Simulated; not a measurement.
# CH2Al+ (quintet): inputs that go wrong

2 inputs are run for CH2Al+ (quintet) as typed; the log has to tell whether the result can be used and what must change.

Method: the settings change from run to run; program: unnamed code, Gaussian basis.

30 further runs of the same task are left out: 2 for a known fault of the program, 13 that didn't finish, 15 set aside as unsound or not needed.

## (1) The geometry

The geometry is a PBE0/def2-TZVP stationary point (not a proven minimum) of the parent state, kept for this charge and spin.

4 atoms, charge 1, spin multiplicity 5.

Atoms are counted from 1 here; the program's logs count them from 0.

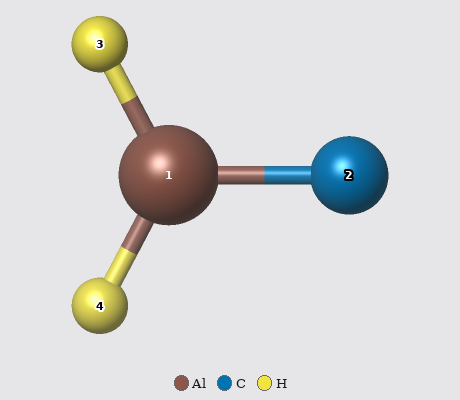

The geometry (aluminium brown, carbon blue, hydrogen yellow); atoms are numbered from 1 in the order of the file.

## (2) Attempt 1

Contents of in.yaml:

```yaml
crystal:
  periodic: [false, false, false]
  atoms:
    - {symbol: Al, position_ang: [0.000000, 0.000000, 0.527635]}
    - {symbol: C, position_ang: [0.000000, 0.000000, -1.397228]}
    - {symbol: H, position_ang: [0.000000, 1.398998, 1.262610]}
    - {symbol: H, position_ang: [0.000000, -1.398998, 1.262610]}
basis:
  gaussian: {orbitals: STO-3G}
total_charge: 1
magnetization: {spin_polarized: true, initial_magnetization: 10}
correlation: {method: mp2, electrons: valence}
output: {forces: true}
```

Started as:

```bash
$ dft run in.yaml --threads 1 --pin off --events-out ev --progress --plain --max-ram 2393MiB
```

Output:

```text
Functional definition: HF
  name "HF"
  cite "Fock, Z. Phys. 61, 126 (1930) doi:10.1007/BF01340294"
  parent pbe
  exchange = exact_x
  correlation = 0
182 factors; integrals over basis functions are off by at most 2.7e-5 eV
mean field evaluation 1: about -7446.2272 eV, gradient 2.7e0 eV
mean field evaluation 2: about -7446.3279 eV, gradient 2.7e0 eV
mean field evaluation 4: about -7446.3614 eV, gradient 8.0e-2 eV
mean field evaluation 8: about -7446.3615 eV, gradient 7.4e-7 eV
mean field evaluation 16: about -7447.0646 eV, gradient 3.2e-3 eV
mean field evaluation 32: about -7445.7447 eV, gradient 1.2e1 eV
mean field evaluation 64: about -7446.8870 eV, gradient 7.0e-1 eV
mean field evaluation 96: about -7447.0643 eV, gradient 8.8e-2 eV
mean field evaluation 128: about -7446.9799 eV, gradient 6.8e-7 eV
mean field -7447.06460131 eV, -273.6745762963 hartree, gradient 1.2e-6 eV, S^2 30.000001; 21 other end points of the search recorded, 0 dependent functions left out
reference -7447.06460131 eV, -273.6745762963 hartree; 15, 5 occupied and 1, 11 virtual orbitals, 182 factors
second order -0.03163738 eV of doubles, -0.00000000 eV of singles
the calculation of the forces begins
Total energy: -7447.09623869 eV, -273.6757389486 hartree
Atom 0 at     0.000000     0.000000     0.527635 Å, force     0.000000     0.000000    14.266583 eV/Å
Atom 1 at     0.000000     0.000000    -1.397228 Å, force    -0.000000     0.000000   -17.349790 eV/Å
Atom 2 at     0.000000     1.398998     1.262610 Å, force     0.000000     8.503925     1.541603 eV/Å
Atom 3 at     0.000000    -1.398998     1.262610 Å, force    -0.000000    -8.503925     1.541603 eV/Å
Dipole moment:     0.000000     0.000000     0.469988 e Å
```

Wall time 2.1 s (1 thread of Intel Xeon at 2.50GHz, shared host).

What is wrong: The run converged, which proves nothing about the input. Far too many unpaired electrons are asked for. Its energy belongs to the state of multiplicity 11, not to the quintet that was meant. To mend it, set initial_magnetization to that of the wanted state.

## (3) Attempt 2

Contents of in.yaml:

```yaml
crystal:
  periodic: [false, false, false]
  atoms:
    - {symbol: Al, position_ang: [0.000000, 0.000000, 0.527635]}
    - {symbol: C, position_ang: [0.000000, 0.000000, -1.397228]}
    - {symbol: H, position_ang: [0.000000, 1.398998, 1.262610]}
    - {symbol: H, position_ang: [0.000000, -1.398998, 1.262610]}
basis:
  gaussian: {orbitals: def2-SVP}
total_charge: 1
magnetization: {spin_polarized: false, initial_magnetization: 10}
correlation: {method: ccsd_t, electrons: outside_noble_gas}
accuracy: high
scf: {lower_state_search: full}
```

Same command.

Output (excerpt; [...] marks lines left out):

```text
Functional definition: HF
  name "HF"
  cite "Fock, Z. Phys. 61, 126 (1930) doi:10.1007/BF01340294"
  parent pbe
[...]
838 factors; integrals over basis functions are off by at most 3.7e-9 eV
[...]
mean field -7534.64804912 eV, -276.8932086373 hartree, gradient 1.4e-8 eV, S^2 30.000000; 23 other end points of the search recorded, 0 dependent functions left out
[...]
determinant -7534.64804912 eV, -276.8932086373 hartree, with singles and doubles -7536.17146417 eV, -276.9491931078 hartree
determinant -7534.35716818 eV, -276.8825189599 hartree, with singles and doubles -7535.89150228 eV, -276.9389046981 hartree
determinant -7534.13302746 eV, -276.8742819405 hartree, with singles and doubles -7535.68938306 eV, -276.9314769536 hartree
determinant -7532.98228546 eV, -276.8319929517 hartree, with singles and doubles -7534.47118105 eV, -276.8867088557 hartree
determinant -7532.77121565 eV, -276.8242362794 hartree, with singles and doubles -7534.27251687 eV, -276.8794080817 hartree
determinant -7532.44630172 eV, -276.8122959126 hartree, with singles and doubles -7533.96511635 eV, -276.8681113207 hartree
determinant -7534.64804912 eV, -276.8932086373 hartree, with singles and doubles -7536.17290180 eV, -276.9492459397 hartree
determinant -7534.35716818 eV, -276.8825189599 hartree, with singles and doubles -7535.89600776 eV, -276.9390702713 hartree
determinant -7534.13302746 eV, -276.8742819405 hartree, with singles and doubles -7535.69300792 eV, -276.9316101649 hartree
reference -7534.64804912 eV, -276.8932086373 hartree; 15, 5 occupied and 27, 37 virtual orbitals, 838 factors
second order -1.17605547 eV of doubles, -0.00575158 eV of singles
cycle   1  -1.52485466 eV  change   -2.0e-6 eV  update   3.2e-6
[...]
cycle  16  -1.52485439 eV  change   -1.4e-9 eV  update   1.3e-9
perturbative correction -0.01486864 eV, -0.0005464123 hartree
Total energy: -7536.18777215 eV, -276.9497924150 hartree
```

It took 44 s on 1 thread of Intel Xeon at 2.50GHz, shared host.

What is wrong: The run converged, which proves nothing about the input. Far too many unpaired electrons are asked for. Its energy belongs to the state of multiplicity 11, not to the quintet that was meant. Fix: set initial_magnetization to that of the wanted state.

## (4) How the runs ended

| attempt | level | ended | cause | time |
| --- | --- | --- | --- | --- |
| 1 | MP2 on UHF/STO-3G | converged | far too many unpaired electrons are asked for | 2.1 s |
| 2 | CCSD(T) on ROHF/def2-SVP | converged | far too many unpaired electrons are asked for | 44 s |

2 converged. The input that converges on a wrong geometry or spin is the dangerous one: no error points at it, so geometry and ⟨S²⟩ have to be checked.
